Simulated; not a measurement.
# V_F in LiF (Fm-3m), charge +1, part 2 of 2

Aim: the structure, spin and electronic states of V_F in LiF (Fm-3m) with charge +1. The model is a cell of 96 host atoms with 1 F taken out.

Plane-wave PAW DFT, PBEsol; relaxation and single points of a defect supercell at fixed charge in a uniform background.

So far: The structure; Relaxation, PBEsol.

## (3) Single point

Level of this step: plane-wave PAW DFT, PBEsol; single point of a charged defect supercell on the structure relaxed with PBEsol; PAW set soft_1.

Defect states can disperse in a cell of this size, so the energy is taken again at a 2×2×2 shifted mesh, on the relaxed structure. This run also reports how far each state near the gap is spread.

The sampling is now a 2×2×2 shifted mesh.

File qp1.point/input.yaml:

```yaml
crystal:
  checkpoint: "../qp1.relax.run"
  host: checkpoint
total_charge: 1
basis:
  ecutwfc: 420
  xc_grid: 2
hamiltonian:
  xc: pbesol
  pseudopotentials: { kind: paw, paw: { folder: soft_1 }, xc_functional: pbe }
kpoints:
  mp_grid: { grid: [2, 2, 2], shift: [0.5, 0.5, 0.5] }
scf:
  occupations: { method: fermi_dirac, width: 0.01 }
  max_iter: 60
output:
  forces: true
  eigenvalues: true
  charged_corrections:
    epsilon: 2.09
    static_epsilon: 9.46
    defect_position: [0.5, 0.625, 0.375]
  eigenstates: { localisation: true }
  populations: true
  band_densities: [{ bands: [v1, v1] }, { bands: [c1, c1] }]
  write_density: true
  write_potential: true
  volumetric_format: npy
checkpoint:
  read: "../qp1.relax.run"
  write: "../qp1.point.run"
  compress: false
  write_wavefunctions: false
  write_every: 100000
```

Launch:

```console
> dft run input.yaml --threads 4 --pin off --max-ram 7536MiB --backend cpu --events-out ev --progress --plain --runs-dir out
```

Numbers of over 12 decimals in the logs are rounded to 6 here.

The program printed:

```text
[...]
crystal.checkpoint: the structure is that of <dir>, a `relax` run, at its step 5: its result, under pbesol at a charge of 1 e; 95 atoms read, 0 with a starting moment; crystal.structure_sha256 for this input is
[...]
Crystal: 95 atoms, lattice volume = 771.801 Å³
Basis set: ecut = 420 eV, 15053 PW (Γ), exchange–correlation on 120×160×160 points (8 copies of the dense FFT grid, shifted against one another)
Bands: 331, of which v1, the nominal top of the filled ones, is band 236 counted from 1 (235 counted from 0)
Symmetry: 1 space group operations
[...]
k-points: 4 of 8 (time reversal used)
[...]
iter 1 solved again at ethr=5.39e-9 eV; its pass at ethr=3.10e-3 eV (dr2=2.55e-5 eV) is discarded
[...]
SCF iter   4: F=-47517.514925 eV  HF=-47517.514925 eV  |F-HF|=5.35e-8  |Δ(HF+E_count)|=   4.10e-7  Δρ=1.89e-6  dr2=2.85e-8  ethr=2.12e-11  ⟨swp⟩=22.8  Hψ=9912  notcnv=0
SCF 1 converged in 4 iterations: F = -47517.514925 eV  dr2 = 2.85e-8
[...]
SCF converged after 4 iterations
Free energy (F): -47517.514925 eV
[...]
Internal energy: -47517.514925 eV  (E = F + TS)
E sigma→0 (E₀):  -47517.514925 eV
Fermi energy:    4.605679 eV
[...]
--- Forces (eV/Å), atoms counted from 1 ---
  atom   1  Li     0.00007630     0.00013053    -0.00020151
  atom   2  F      0.00010921     0.00000616     0.00020966
  [... 19 atoms left out ...]
  atom  22  F      0.00057689     0.00006242    -0.00061608
  [... 21 atoms left out ...]
  atom  44  F     -0.00081541     0.00067754    -0.00014947
  [... 1 atom left out ...]
  atom  46  F      0.00006581     0.00058735    -0.00049299
  [... 5 atoms left out ...]
  atom  52  Li     0.00004283    -0.00011231     0.00073066
  [... 5 atoms left out ...]
  atom  58  Li     0.00013722     0.00094609    -0.00030191
  [... 1 atom left out ...]
  atom  60  Li    -0.00162373    -0.00002091     0.00024319
  [... 14 atoms left out ...]
  atom  75  F     -0.00107778     0.00099290     0.00004309
  [... 6 atoms left out ...]
  atom  82  Li     0.00159756     0.00005629    -0.00004765
  [... 1 atom left out ...]
  atom  84  Li    -0.00028334    -0.00104602     0.00047356
  [... 5 atoms left out ...]
  atom  90  Li    -0.00006685     0.00032469    -0.00116179
  [... 5 atoms left out ...]
  max |Σ_I F_I| component: 1.04e-5 eV/Å
--- Charged-cell corrections in eV (Makov–Payne, q = +1.000 e, ε = 2.090 of the electrons, 9.460 with the ions) ---
[...]
E_corr1          = +1.069962  (monopole, q²α_M/2εL)
  F Makov-Payne    = n/a  (the rows are of the electrons' constant alone; dft place-levels tells what screens the charge)
[...]
--- Band table (eV) ---
[...]
[... further k-points left out ...]
--- Löwdin populations: 95 sites ---
  site symbol       q [e]
     0     Li      2.2184
     1      F      7.7181
  [... 19 atoms left out ...]
    21      F      7.7157
  [... 21 atoms left out ...]
    43      F      7.7156
  [... 1 atom left out ...]
    45      F      7.7161
  [... 5 atoms left out ...]
    51     Li      2.2090
  [... 5 atoms left out ...]
    57     Li      2.2090
  [... 1 atom left out ...]
    59     Li      2.2093
  [... 14 atoms left out ...]
    74      F      7.7157
  [... 6 atoms left out ...]
    81     Li      2.2093
  [... 1 atom left out ...]
    83     Li      2.2090
  [... 5 atoms left out ...]
    89     Li      2.2090
  [... 5 atoms left out ...]
  spilling = 0.005918 (of n_electrons = 472.000000)
--- Band densities, each state counted as filled ---
  window                                       electrons  max residual (eV)  cut levels
  bands: [v1, v1]                               2.000000             1.9e-9           0
  bands: [c1, c1]                               2.000000             4.4e-4           0
```

Elapsed: 1.8 min, on 4 threads of Arm Neoverse V1, shared host; peak memory 4.6 GiB.

Under PBEsol at a 2×2×2 shifted mesh the largest force component on this structure is 0.00 eV/Å.

From eigenstates.tsv, first k-point; energies on the run's zero. The participation number counts the atoms that a state is spread over, of 95; bands count from 0.

| spin | band | energy (eV) | occupation | participation | largest share on | share |
| --- | --- | --- | --- | --- | --- | --- |
| both | 230 | 0.796 | 2.00 | 31.4 | F8 | 0.07 |
| both | 231 | 0.803 | 2.00 | 39.4 | F93 | 0.04 |
| both | 232 | 0.828 | 2.00 | 43.0 | F46 | 0.04 |
| both | 233 | 0.861 | 2.00 | 41.0 | F2 | 0.04 |
| both | 234 | 0.892 | 2.00 | 35.4 | F8 | 0.06 |
| both | 235 | 0.911 | 2.00 | 37.6 | F6 | 0.04 |
| both | 236 | 8.294 | 0.00 | 13.2 | Li52 | 0.11 |
| both | 237 | 10.361 | 0.00 | 92.3 | Li39 | 0.01 |
| both | 238 | 11.048 | 0.00 | 83.5 | F20 | 0.02 |
| both | 239 | 11.248 | 0.00 | 76.3 | F46 | 0.03 |
| both | 240 | 11.329 | 0.00 | 63.8 | Li60 | 0.04 |

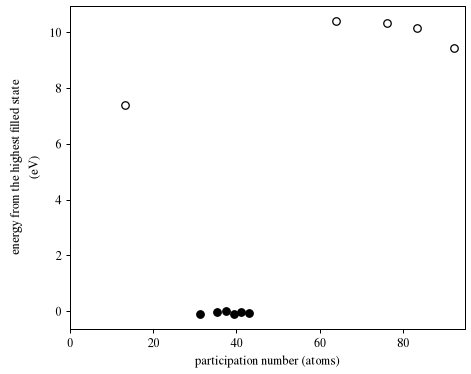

States next to the filling edge at the first k-point: energy against spread. Filled marks are occupied, open marks empty.

Under PBEsol at the first k-point of a 2×2×2 shifted mesh, the highest filled state is spread over 38 of 95 atoms, and the lowest empty one, 7.38 eV above it, is spread over 13 of 95 atoms.

Valence electrons by atom (Löwdin), nearest atoms first, with the excess over far atoms of the same element, which can also hold differences between inequivalent host sites (the log counts sites from 0):

| atom | distance from the centre (Å) | electrons | excess |
| --- | --- | --- | --- |
| Li84 | 2.21 | 2.209 | -0.010 |
| Li52 | 2.21 | 2.209 | -0.010 |
| Li58 | 2.21 | 2.209 | -0.010 |
| Li90 | 2.21 | 2.209 | -0.010 |
| Li82 | 2.22 | 2.209 | -0.010 |
| Li60 | 2.22 | 2.209 | -0.010 |
| F46 | 2.76 | 7.716 | -0.002 |
| F75 | 2.76 | 7.716 | -0.002 |

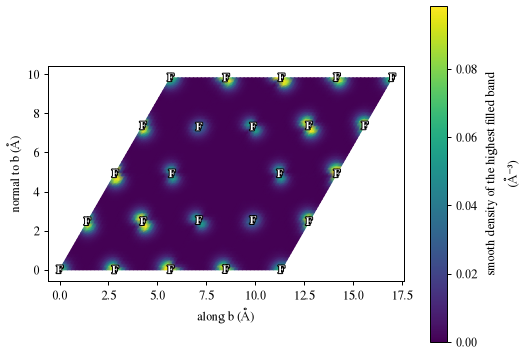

Smooth density of the highest filled band in the bc plane at fractional x = 0.500, through the centre, with atoms of F within 0.45 Å of it.

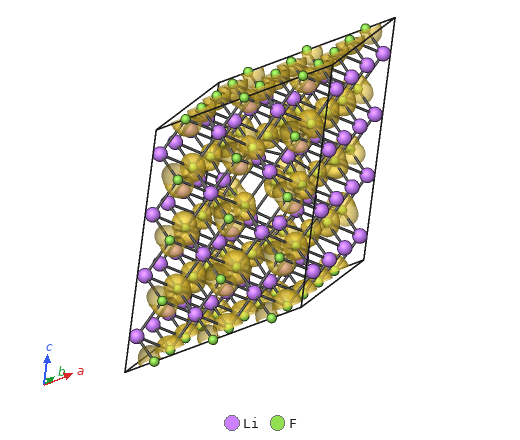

Surface of smooth density of the highest filled band = 0.009 Å⁻³, which holds about 70 % of the integral of its size.

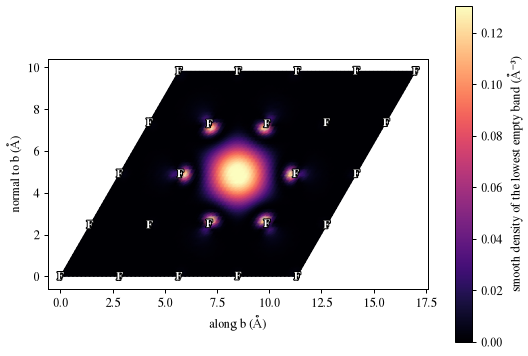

Smooth density of the lowest empty band in the bc plane at fractional x = 0.500, through the centre, with atoms of F within 0.45 Å of it.

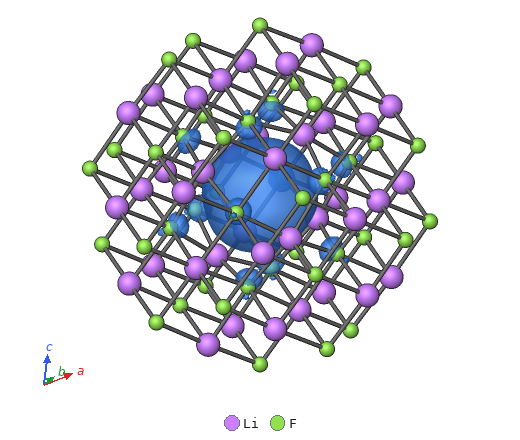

Surface of smooth density of the lowest empty band = 0.029 Å⁻³, which holds about 70 % of the integral of its size. Atoms within 5.5 Å of the centre are drawn.

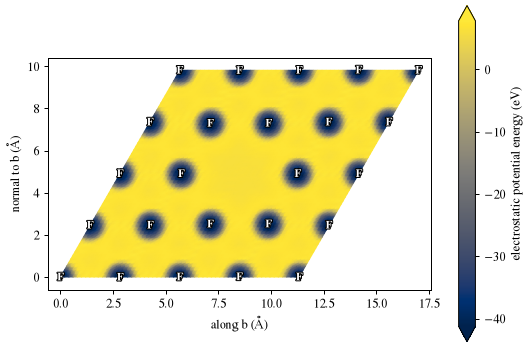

Electrostatic potential energy in the bc plane at fractional x = 0.500, through the centre, with atoms of F within 0.45 Å of it. With pseudopotentials it is smooth inside the atoms' cores, unlike the true potential.

## (4) What came out

```yaml
charge: +1
total_moment: none, the run has no spin polarisation
energy_gained_in_the_first_finished_relaxation_of_this_state_as_set_up: 1.79 eV, from the randomly displaced start
largest_displacement_from_the_ideal_sites: 0.21 Å
atoms_nearest_to_the_centre: Li 2.21, Li 2.21, Li 2.21, Li 2.21, Li 2.22, Li 2.22 Å
correction_by_place_levels_image_charge_and_alignment_pbesol: 0.13 eV
highest_filled_state_at_the_first_k_point: spread over 38 of 95 atoms
lowest_empty_state_at_the_first_k_point: 7.38 eV above it, spread over 13 of 95 atoms
```

In words: At charge +1 the cell relaxes by 1.79 eV from its start (a figure that depends in part on that start) in its first finished relaxation; after the last one (PBEsol) atoms stand up to 0.21 Å from the ideal sites; at the first k-point the highest filled state is spread over 38 of 95 atoms and the lowest empty one lies 7.38 eV above it. place-levels (PBEsol) holds charge +1 at 0 μB, and puts (+1/0) at 6.10 eV above the valence top, with a gap of 9.06 eV. The energy fell by 1.792 eV from the randomly displaced start; against the sites as typed, Li60 ends farthest off, by 0.21 Å, once the mean shift is taken out. Against a neutral run at the same places, place-levels reads the difference in charge as narrow (0.71 Å where it is widest against the cell, wide from 1.20 Å); the carrier so read can be that of either run. Limits: the images are only 8.5 Å apart; PBEsol makes the gap too small and tends to spread out bound carriers.

[Logs are printed without paths, hosts, clocks, repeated set-up lines and the standing remarks that a program may print on its own settings, such as how far it seeks lower states.]

[Hosts, paths, dates, database ids (printed as entryN), source tags and the programs' standing remarks are cut or masked in the printed files.]

[A defect's name tells the site on which it was built; relaxed atoms can leave that site.]

[For some hosts the program warned that the k-mesh of the response run may be too coarse for force constants and the static dielectric constant; such warnings are not shown here.]
